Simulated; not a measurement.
## Polarisability and absorbance of two-dimensional EuH2O2 (model structure)

Wanted: the polarisability per area and the absorbance of a EuH2O2 (model structure) sheet. The structure is a model built here, which may or may not match a known phase.

Method: DFT, PBE+U, plane-wave PAW, default files, scalar-relativistic, independent-particle optical response without local fields.

## (1) Starting point

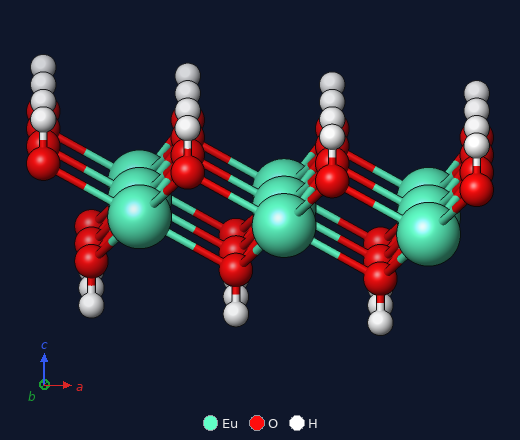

Start, viewed nearly edge on; europium green, oxygen red, hydrogen white. 3×3×1 cells are drawn. Some periodic images of atoms are drawn too.

The cell holds 5 atoms: 1 Eu, 2 O and 2 H. Its edges and angles: a = 3.781 Å, b = 3.781 Å, c = 32.668 Å, α = 90.0°, β = 90.0°, γ = 120.0°. All Ca replaced by Eu in a single layer of CaH2O2. Vacuum lies along c. The height across the vacuum is the one that the program set for its solve, not the one typed.

## (2) Relaxation

The structure was built or cut out here, so it is relaxed before any spectrum is computed.

This step: DFT, PBE+U, plane-wave PAW, default files, scalar-relativistic, relaxation.

Input file input.yaml:

```yaml
crystal:
  lattice:
    - [3.78106, 0.0, 0.0]
    - [-1.89053, 3.27449401, 0.0]
    - [0.0, 0.0, 20.208727]
  atoms:
    - { symbol: Eu, position: [0.66666667, 0.33333333, 0.5], spin: 7.0 }
    - { symbol: O, position: [0.0, 0.0, 0.5599339] }
    - { symbol: O, position: [0.33333333, 0.66666667, 0.4400661] }
    - { symbol: H, position: [0.0, 0.0, 0.60970386] }
    - { symbol: H, position: [0.33333333, 0.66666667, 0.39029614] }
  periodic: [true, true, false]
magnetization:
  spin_polarized: true
kpoints:
  mp_grid: { grid: [8, 8, 1] }
scf:
  occupations: { method: fermi_dirac, width: 0.05 }
hamiltonian:
  xc: pbe
  pseudopotentials: { kind: paw }
  hubbard: [{ species: Eu, l: f, u_eff: 6 }]
output:
  forces: true
  stress: true
relax:
  f_tol: 0.02
  max_steps: 50
  cell: {}
```

The run is started by

```console
$ dft run input.yaml --threads 4 --pin off --max-ram 8192MiB --backend cpu --events-out ev --progress --plain --runs-dir out
```

Numbers of over 12 decimals in the logs are rounded to 6 here.

The log of the run:

```text
Warning: crystal.periodic: the lattice vector that does not repeat stood 0.000° off the slab's normal, 20.209 Å along it as the deck builds it. The run solves the slab on a vector along the normal, 32.668 Å long, with every atom where it was (on the deck's vector they left 15.77 Å outside them, and the widest stretch free of ions among them is 1.21 Å). A fractional position that the run reports is one of the run's ce [...]
crystal.periodic: the lattice vector that does not repeat stood 0.000° off the slab's normal, 20.209 Å along it as the deck builds it. The run solves the slab on a vector along the normal, 32.668 Å long, with every atom where it was (on the deck's vector they left 15.77 Å outside them, and the widest stretch free of ions among them is 1.21 Å). A fractional position that the run reports is one of the run's cell, which [...]
Eu: projections on atomic orbitals take those of the free atom [Kr 4d10] 4f7 5s2 5p6 5d0 6s2, of charge +0.00 (hamiltonian.pseudopotentials.projection_atoms); the dataset's partial waves leave at most 1.0e-3 of an orbital's norm unspanned inside its sphere
O: projections on atomic orbitals take those of the free atom [He] 2s2 2p4, of charge +0.00 (hamiltonian.pseudopotentials.projection_atoms); the dataset's partial waves leave at most 1.9e-8 of an orbital's norm unspanned inside its sphere
H: projections on atomic orbitals take those of the free atom 1s1, of charge +0.00 (hamiltonian.pseudopotentials.projection_atoms); the dataset's partial waves leave at most 1.2e-11 of an orbital's norm unspanned inside its sphere
Engine: dft, x86_64-unknown-linux-gnu
Pseudopotentials: kind: paw
Pseudopotential: Eu, paw, valence charge 17, recommended cutoff 420 eV (normal), Eu.paw
Pseudopotential: O, paw, valence charge 6, recommended cutoff 420 eV (normal), O.paw
Pseudopotential: H, paw, valence charge 1, recommended cutoff 420 eV (normal), H.paw
Functional definition: PBE
  parameter kappa = 0.804
  parameter beta = 0.066725
  exchange = pbe_x(kappa = kappa, mu = beta*pi^2/3)
  correlation = pbe_c(beta = beta)
Crystal: 5 atoms, lattice volume = 404.463 Å³
Basis set: ecut = 420 eV, 7909 PW (Γ), exchange–correlation on 54×54×450 points (8 copies of the dense FFT grid, shifted against one another)
Bands: 24, of which v1, the nominal top of the filled ones, is band 16 counted from 1 (15 counted from 0)
Symmetry: 12 space group operations
Space group: P-3m1 (ITA 164), of the structure as read, at distance tolerance 7.4e-5 Å
Magnetic group: BNS 164.85 (UNI 1315), of the structure as read, at distance tolerance 7.4e-5 Å
k-points: 10 of 64
Non-local potential: Eu, projectors of the file, l = 0: 3, l = 1: 2, l = 2: 2, l = 3: 3
Non-local potential: O, projectors of the file, l = 0: 2, l = 1: 2, l = 2: 1
Non-local potential: H, projectors of the file, l = 0: 2, l = 1: 1
PAW form: soft (Blöchl's): semilocal exchange-correlation on the pseudo side does not see the compensation charge
PAW one-centre angular grid: Eu, 590 points (default); XC on 64 Gauss nodes
PAW one-centre angular grid: O, 110 points (default); XC on 64 Gauss nodes
PAW one-centre angular grid: H, 110 points (default); XC on 64 Gauss nodes
Initial density: superposition of atomic densities (neutral atoms: chi_scale 0, normalization atom)
Starting moments: Σ|m| = 7 μB on 1 of 5 sites
Initial wavefunctions: pseudopotential atomic-orbital guess
Functional: x = pbe(κ = 0.804, μ = 0.219515), c = pbe(β = 0.066725)
SCF iter   1: F=—  HF=-9939.208146 eV  |F-HF|=—  |Δ(HF+E_count)|=         —  Δρ=1.06e-1 (↑1.06e-1 ↓8.19e-2)  dr2=1.69e1  dr2_m=2.99e1  M=7.000 μB ∫|m|=7.177 μB  β_m=1.00  ethr=3.10e-3  ⟨swp⟩=12.2  Hψ=3061  notcnv=0
preconditioner: auto → Resta (q_TF=auto, 1.778 Å⁻¹)  ε∞=1.4  [insulator: Δε(μ)=5.004 eV  Ē_g=15.460 eV  σ=0.050 eV  W_gap=1.00  n_scr=18 (ndim 8)  ℏωp=9.9 eV  f_vac=0.781  D(μ)=0.00/eV (n_scr^D=0)  ε∞_Penn≈1.4  vacuum switching on, ρ_ref=1.7e-2 e/Å³]
spin=Collinear: Resta preconditioning applied to the charge; magnetization (m = ρ↑ − ρ↓) channel mixes plain (no charge-response kernel on spin).
SCF iter   2: F=—  HF=-9928.380556 eV  |F-HF|=—  |Δ(HF+E_count)|=    1.08e1  Δρ=1.79e-2 (↑1.79e-2 ↓1.17e-2)  dr2=1.87e0  dr2_m=4.68e-1  M=7.000 μB ∫|m|=7.139 μB  β_m=1.00  ethr=3.10e-3  ⟨swp⟩=5.5  Hψ=1553  notcnv=0  defer=47
SCF iter   3: F=—  HF=-9930.799540 eV  |F-HF|=—  |Δ(HF+E_count)|=    2.42e0  Δρ=7.67e-3 (↑7.67e-3 ↓6.69e-3)  dr2=4.17e-1  dr2_m=1.19e-2  M=7.000 μB ∫|m|=7.125 μB  β_m=1.00  ethr=3.10e-3  ⟨swp⟩=7.4  Hψ=1619  notcnv=0  defer=47
SCF iter   4: F=—  HF=-9933.479277 eV  |F-HF|=—  |Δ(HF+E_count)|=    2.68e0  Δρ=2.28e-3 (↑2.28e-3 ↓1.85e-3)  dr2=2.52e-2  dr2_m=9.94e-3  M=7.000 μB ∫|m|=7.115 μB  β_m=0.30  ethr=1.34e-3  ⟨swp⟩=7.2  Hψ=1697  notcnv=0  defer=39
SCF iter   5: F=—  HF=-9935.242337 eV  |F-HF|=—  |Δ(HF+E_count)|=    1.76e0  Δρ=2.31e-3 (↑1.16e-3 ↓2.31e-3)  dr2=9.26e-3  dr2_m=9.23e-3  M=7.000 μB ∫|m|=7.112 μB  β_m=0.30  ethr=8.13e-5  ⟨swp⟩=5.0  Hψ=1423  notcnv=0  defer=39
SCF iter   6: F=—  HF=-9935.902720 eV  |F-HF|=—  |Δ(HF+E_count)|=   6.60e-1  Δρ=2.18e-3 (↑1.10e-3 ↓2.18e-3)  dr2=5.66e-3  dr2_m=9.03e-3  M=7.000 μB ∫|m|=7.109 μB  β_m=0.30  ethr=2.99e-5  ⟨swp⟩=3.9  Hψ=1101  notcnv=0  defer=35
SCF iter   7: F=—  HF=-9936.281323 eV  |F-HF|=—  |Δ(HF+E_count)|=   3.79e-1  Δρ=1.70e-3 (↑1.49e-3 ↓1.70e-3)  dr2=1.70e-4  dr2_m=9.35e-3  M=7.000 μB ∫|m|=7.106 μB  β_m=0.30  ethr=1.83e-5  ⟨swp⟩=3.0  Hψ=983  notcnv=0  defer=32
SCF iter   8: F=—  HF=-9936.453590 eV  |F-HF|=—  |Δ(HF+E_count)|=   1.72e-1  Δρ=1.34e-3 (↑1.34e-3 ↓1.33e-3)  dr2=3.64e-5  dr2_m=6.63e-3  M=7.000 μB ∫|m|=7.106 μB  β_m=0.30  ethr=5.50e-7  ⟨swp⟩=4.5  Hψ=1383  notcnv=0  defer=33
SCF iter   9: F=—  HF=-9936.535837 eV  |F-HF|=—  |Δ(HF+E_count)|=   8.22e-2  Δρ=1.09e-3 (↑1.05e-3 ↓1.09e-3)  dr2=8.78e-6  dr2_m=4.24e-3  M=7.000 μB ∫|m|=7.105 μB  β_m=0.30  ethr=1.18e-7  ⟨swp⟩=3.8  Hψ=1272  notcnv=0  defer=33
Mixer restart at iter 9: flushing history
spin-set hold released at iteration 9 (site moments contracting): the magnetisation degrees of freedom join the quasi-Newton model from the next iteration; the mixer history was flushed
SCF iter  10: F=—  HF=-9936.576255 eV  |F-HF|=—  |Δ(HF+E_count)|=   4.04e-2  Δρ=8.88e-4 (↑8.32e-4 ↓8.88e-4)  dr2=1.14e-5  dr2_m=2.74e-3  M=7.000 μB ∫|m|=7.105 μB  β_m=0.65  ethr=2.83e-8  ⟨swp⟩=3.9  Hψ=1239  notcnv=0  defer=31
[...]
Occupation matrices written to <dir>
--- The result so far, ahead of a search for a lower minimum behind the relaxation; the run's own can be another ---
--- Relaxed structure (6 steps of the walk, 6 accepted, 2 SCFs on fresh bases) ---
  F+E_penalty+E_count = -9936.74698801 eV   max|allowed force component| = 9.544e-3 eV/Å   (the final SCF, on the basis selected at the relaxed cell)
  cell:  # Å, volume = 433.9845 Å³
    - [3.916618, 0, 0]
    - [-1.958309, 3.391890, 0]
    - [0, 0, 32.667901]
  atoms:
    - { symbol: Eu, position: [0.666667, 0.333333, 0.309306] }
    - { symbol: O, position: [-5.5511151231257815e-17, -1.480297360652338e-17, 0.345798] }
    - { symbol: O, position: [0.333333, 0.666667, 0.272813] }
    - { symbol: H, position: [-5.5511151231257815e-17, -1.4802973606523374e-17, 0.375423] }
    - { symbol: H, position: [0.333333, 0.666667, 0.243188] }
--- Search for a lower minimum behind the relaxation: the rows below count on from the relaxation's ---
SCF iter   1: F=—  HF=-9939.411621 eV  |F-HF|=—  |Δ(HF+E_count)|=         —  Δρ=1.03e-1 (↑1.03e-1 ↓7.93e-2)  dr2=1.71e1  dr2_m=3.00e1  M=7.000 μB ∫|m|=7.164 μB  β_m=1.00  ethr=3.10e-3  ⟨swp⟩=12.2  Hψ=3035  notcnv=0
preconditioner: auto → Resta (q_TF=auto, 1.757 Å⁻¹)  ε∞=1.4  [insulator: Δε(μ)=5.183 eV  Ē_g=15.466 eV  σ=0.050 eV  W_gap=1.00  n_scr=18 (ndim 8)  ℏωp=9.6 eV  f_vac=0.784  D(μ)=0.00/eV (n_scr^D=0)  ε∞_Penn≈1.4  vacuum switching on, ρ_ref=1.7e-2 e/Å³]
spin=Collinear: Resta preconditioning applied to the charge; magnetization (m = ρ↑ − ρ↓) channel mixes plain (no charge-response kernel on spin).
SCF iter   2: F=—  HF=-9928.570645 eV  |F-HF|=—  |Δ(HF+E_count)|=    1.08e1  Δρ=1.76e-2 (↑1.76e-2 ↓1.13e-2)  dr2=1.85e0  dr2_m=4.78e-1  M=7.000 μB ∫|m|=7.133 μB  β_m=1.00  ethr=3.10e-3  ⟨swp⟩=5.3  Hψ=1603  notcnv=0  defer=48
SCF iter   3: F=—  HF=-9930.895836 eV  |F-HF|=—  |Δ(HF+E_count)|=    2.33e0  Δρ=7.43e-3 (↑7.43e-3 ↓6.45e-3)  dr2=4.28e-1  dr2_m=1.31e-2  M=7.000 μB ∫|m|=7.121 μB  β_m=1.00  ethr=3.10e-3  ⟨swp⟩=8.2  Hψ=1603  notcnv=0  defer=38
SCF iter   4: F=—  HF=-9933.617055 eV  |F-HF|=—  |Δ(HF+E_count)|=    2.72e0  Δρ=2.00e-3 (↑2.00e-3 ↓1.65e-3)  dr2=2.05e-2  dr2_m=8.59e-3  M=7.000 μB ∫|m|=7.112 μB  β_m=0.30  ethr=1.38e-3  ⟨swp⟩=6.8  Hψ=1602  notcnv=0  defer=38
SCF iter   5: F=—  HF=-9935.332279 eV  |F-HF|=—  |Δ(HF+E_count)|=    1.72e0  Δρ=2.12e-3 (↑1.21e-3 ↓2.12e-3)  dr2=6.69e-3  dr2_m=9.72e-3  M=7.000 μB ∫|m|=7.108 μB  β_m=0.30  ethr=6.62e-5  ⟨swp⟩=5.7  Hψ=1365  notcnv=0  defer=36
SCF iter   6: F=—  HF=-9936.021456 eV  |F-HF|=—  |Δ(HF+E_count)|=   6.89e-1  Δρ=2.07e-3 (↑1.10e-3 ↓2.07e-3)  dr2=4.85e-3  dr2_m=9.28e-3  M=7.000 μB ∫|m|=7.104 μB  β_m=0.30  ethr=2.16e-5  ⟨swp⟩=3.4  Hψ=1087  notcnv=0  defer=28
Mixer restart at iter 6: flushing history
spin-set hold released at iteration 6 (site moments contracting): the magnetisation degrees of freedom join the quasi-Newton model from the next iteration; the mixer history was flushed
SCF iter   7: F=—  HF=-9936.400494 eV  |F-HF|=—  |Δ(HF+E_count)|=   3.79e-1  Δρ=1.81e-3 (↑1.17e-3 ↓1.81e-3)  dr2=1.48e-3  dr2_m=8.58e-3  M=7.000 μB ∫|m|=7.102 μB  β_m=0.62  ethr=1.56e-5  ⟨swp⟩=2.7  Hψ=919  notcnv=0  defer=27
SCF iter   8: F=—  HF=-9936.746480 eV  |F-HF|=—  |Δ(HF+E_count)|=   3.46e-1  Δρ=6.71e-4 (↑5.67e-4 ↓6.71e-4)  dr2=2.96e-3  dr2_m=7.23e-4  M=7.000 μB ∫|m|=7.100 μB  β_m=0.62  ethr=4.78e-6  ⟨swp⟩=5.2  Hψ=1454  notcnv=0  defer=27
SCF iter   9: F=—  HF=-9936.747125 eV  |F-HF|=—  |Δ(HF+E_count)|=   6.45e-4  Δρ=4.84e-4 (↑4.84e-4 ↓3.46e-4)  dr2=1.25e-3  dr2_m=3.70e-4  M=7.000 μB ∫|m|=7.099 μB  β_m=0.59  ethr=4.78e-6  ⟨swp⟩=3.3  Hψ=1020  notcnv=0  defer=24
SCF iter  10: F=—  HF=-9936.746988 eV  |F-HF|=—  |Δ(HF+E_count)|=   1.37e-4  Δρ=2.05e-4 (↑2.05e-4 ↓1.41e-4)  dr2=1.15e-4  dr2_m=9.44e-5  M=7.000 μB ∫|m|=7.099 μB  β_m=0.80  ethr=4.03e-6  ⟨swp⟩=2.3  Hψ=667  notcnv=0  defer=24
SCF iter  11: F=—  HF=-9936.747001 eV  |F-HF|=—  |Δ(HF+E_count)|=   1.26e-5  Δρ=5.98e-5 (↑4.86e-5 ↓5.98e-5)  dr2=3.67e-5  dr2_m=1.24e-6  M=7.000 μB ∫|m|=7.100 μB  β_m=0.61  ethr=3.70e-7  ⟨swp⟩=2.8  Hψ=870  notcnv=0  defer=24
SCF iter  12: F=—  HF=-9936.746988 eV  |F-HF|=—  |Δ(HF+E_count)|=   1.26e-5  Δρ=1.34e-5 (↑1.01e-5 ↓1.34e-5)  dr2=4.49e-7  dr2_m=3.81e-7  M=7.000 μB ∫|m|=7.100 μB  β_m=0.75  ethr=1.18e-7  ⟨swp⟩=2.3  Hψ=793  notcnv=0  defer=24
SCF iter  13: F=-9936.746988 eV  HF=-9936.746988 eV  |F-HF|=2.19e-9  |Δ(HF+E_count)|=   8.63e-9  Δρ=1.09e-6 (↑8.94e-7 ↓1.09e-6)  dr2=5.22e-9  dr2_m=2.04e-9  M=7.000 μB ∫|m|=7.100 μB  ethr=3.23e-10  ⟨swp⟩=4.7  Hψ=1373  notcnv=0
SCF 1 converged in 13 iterations: F = -9936.746988 eV  dr2 = 5.22e-9
WARN: a single-point calculation of the run's input, under the relaxation's own `scf.mixing.negative_modes` where the relaxation goes by `scf.lower_state_search: light` itself or types `scf.max_iter`, was made at the relaxed geometry, from the atoms, in 13 SCF iterations in all. It converged +0.0 meV from the relaxation's final energy, with moments (6.77, -0.01, -0.01, 0.00, 0.00 Bohr magnetons, atom by atom), which  [...]
SCF converged after 8 iterations
an eigenvalue changed by more than its tolerance at an iteration that met the thresholds in force, so the SCF went on 2 times, its first undamped step at iteration 7: the last check found none over its tolerance
Magnetization: 7.0000 μB (19.0000 up, 12.0000 down)
Absolute magnetization: 7.0995 μB (∫|ρ↑−ρ↓|, with the PAW one-centre terms)
Spin contamination: 0.0062 ħ² per cell (⟨S²⟩ above its minimum at these occupations)
Per-site moments (μB) at R_I (Å): [(6.769189, 1.054461), (-0.010946, 0.399212), (-0.010946, 0.399212), (0.000313568, 0.399212), (0.000313568, 0.399212)]
Free energy (F): -9936.746988 eV
Harris-Foulkes:  -9936.746988 eV  (|F-HF|=2.91e-11)
Internal energy: -9936.746988 eV  (E = F + TS)
E sigma→0 (E₀):  -9936.746988 eV
Entropy (-TS):   -0.000000 eV (-0.000 meV/atom)
Fermi energy:    -1.980207 eV
--- Per-component energies (eV) ---
  E_band       = -388.078707
  E_kinetic    = 728.339779
  E_local      = -48687.377572  (includes V_loc(G=0)·N_el)
  E_nonlocal   = 582.867049
  E_hartree    = 23862.407979
  E_xc         = -341.932861
  E_vxc        = -413.093036  (∫ρ·V_xc dr)
  E_hubbard    = 0.092896  (on-site DFT+U / exact-exchange correction)
  E_vhub       = -20.823970  (the Hubbard potential's part of the band-sum identity)
  E_paw        = -6710.963479  (= ΣΔE_a)
  E_vpaw       = -302.809530  (= ΣTr[D̂ρ^β])
  E_aug_tail   = 0.002372  (compensation charges beyond the density's cutoff)
  E_ewald      = 20629.816850
  E_smearing   = -0.000000  (= −TS)
  E_closure    = -0.000000  (closes the sum)
  Σ components = -9936.746988   (vs F -9936.746988, Δ=0.00e0)
--- Forces (eV/Å), atoms counted from 1 ---
  atom   1  Eu     0.00000000     0.00000000     0.00000000
  atom   2  O      0.00000000     0.00000000    -0.00873847
  atom   3  O     -0.00000000    -0.00000000     0.00873847
  atom   4  H     -0.00000000     0.00000000     0.00954419
  atom   5  H      0.00000000    -0.00000000    -0.00954419
  max |Σ_I F_I| component: 4.63e-18 eV/Å
--- 2D stress c σ (N/m, compression-positive) ---
        0.017089      -0.000000      -0.000000
        0.000000       0.017089       0.000000
       -0.000000       0.000000       0.000000
  P = ½ c Tr σ = 0.0171 N/m
--- Relaxed structure (6 steps of the walk, 6 accepted, 2 SCFs on fresh bases) ---
  F+E_penalty+E_count = -9936.74698801 eV   max|allowed force component| = 9.544e-3 eV/Å   (the final SCF, on the basis selected at the relaxed cell)
  cell:  # Å, volume = 433.9845 Å³
    - [3.916618, 0, 0]
    - [-1.958309, 3.391890, 0]
    - [0, 0, 32.667901]
  atoms:
    - { symbol: Eu, position: [0.666667, 0.333333, 0.309306] }
    - { symbol: O, position: [-5.5511151231257815e-17, -1.480297360652338e-17, 0.345798] }
    - { symbol: O, position: [0.333333, 0.666667, 0.272813] }
    - { symbol: H, position: [-5.5511151231257815e-17, -1.4802973606523374e-17, 0.375423] }
    - { symbol: H, position: [0.333333, 0.666667, 0.243188] }
```

Wall time 37 s (4 threads of Intel Xeon Platinum 8488C (Sapphire Rapids), shared host); peak memory 1 GiB; 2.1 min of CPU time.

With the open boundary the program solves in a cell lengthened to 32.7 Å along the normal; volumes below are of that cell.

Step by step:

| step | energy less that of the first step (eV) | largest force component (eV/Å) | volume (Å³) |
| --- | --- | --- | --- |
| 1 | 0.0000 | 1.8853 | 404.46 |
| 2 | -0.0874 | 0.5328 | 421.72 |
| 3 | -0.0986 | 0.3484 | 435.19 |
| 4 | -0.1080 | 0.0169 | 430.06 |
| 5* | -0.1281 | 0.0194 | 430.06 |
| 6 | -0.1274 | 0.0274 | 432.76 |
| 7 | -0.1269 | 0.0101 | 433.98 |
| 8* | -0.1293 | 0.0095 | 433.98 |
| 8* | -0.1293 | 0.0095 | 433.98 |

Relaxation steps marked * repeat the geometry before them on a plane-wave basis chosen anew for their cell, so energy and pressure can jump there.

Forces are held to the 12 operations that the run works with; a distortion that breaks them can't arise in this run.

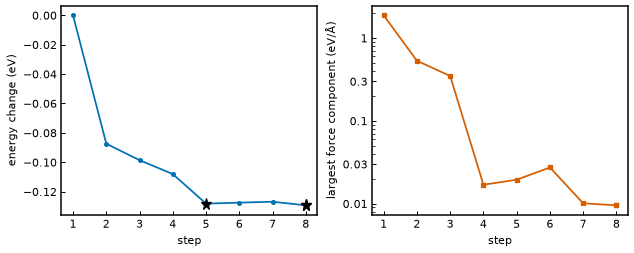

Energy and largest force along the relaxation. Stars mark steps on a basis chosen anew.

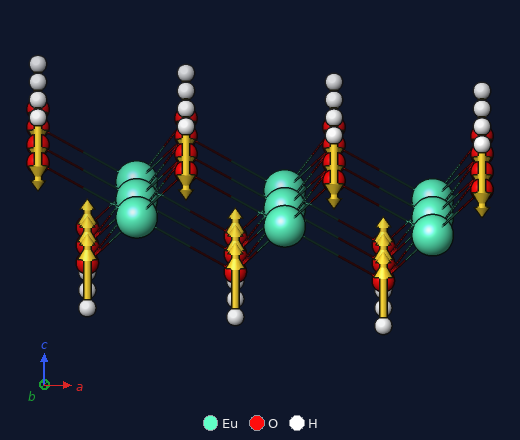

Displacements in the relaxation, exaggerated, measured against the changing cell; the longest in the cell stands for 0.06 Å. 3×3×1 cells are drawn. Some periodic images of atoms are drawn too.

| cell as run | before | after | change |
| --- | --- | --- | --- |
| a (Å) | 3.781 | 3.917 | +3.6 % |
| b (Å) | 3.781 | 3.917 | +3.6 % |

The atoms that moved most (Å, along periodic axes as changes of fractional coordinates times the final cell, across vacuum about the mean position):

| atom | dx | dy | dz | length |
| --- | --- | --- | --- | --- |
| H4 | 0.000 | 0.000 | -0.057 | 0.057 |
| H5 | 0.000 | 0.000 | 0.057 | 0.057 |
| O2 | 0.000 | 0.000 | -0.019 | 0.019 |
| O3 | 0.000 | 0.000 | 0.019 | 0.019 |

Final coordinates:

```cif
data_structure
_symmetry_space_group_name_H-M 'P 1'
_symmetry_Int_Tables_number 1
_cell_length_a 3.9166
_cell_length_b 3.9166
_cell_length_c 32.6679
_cell_angle_alpha 90.000
_cell_angle_beta 90.000
_cell_angle_gamma 120.000
_cell_volume 433.98
loop_
_atom_site_label
_atom_site_type_symbol
_atom_site_fract_x
_atom_site_fract_y
_atom_site_fract_z
_atom_site_occupancy
Eu1 Eu 0.66667 0.33333 0.30931 1
O2 O 0.00000 0.00000 0.34580 1
O3 O 0.33333 0.66667 0.27281 1
H4 H 0.00000 0.00000 0.37542 1
H5 H 0.33333 0.66667 0.24319 1
```

The relaxation ends with a largest force component of 0.0095 eV/Å.

[end of part 1 of 2]

[Logs are printed without paths, hosts, clocks, repeated set-up lines and the standing remarks that a program may print on its own settings, such as how far it seeks lower states.]

[Hosts, paths, dates, database ids (printed as entryN), source tags and the programs' standing remarks are cut or masked in the printed files.]
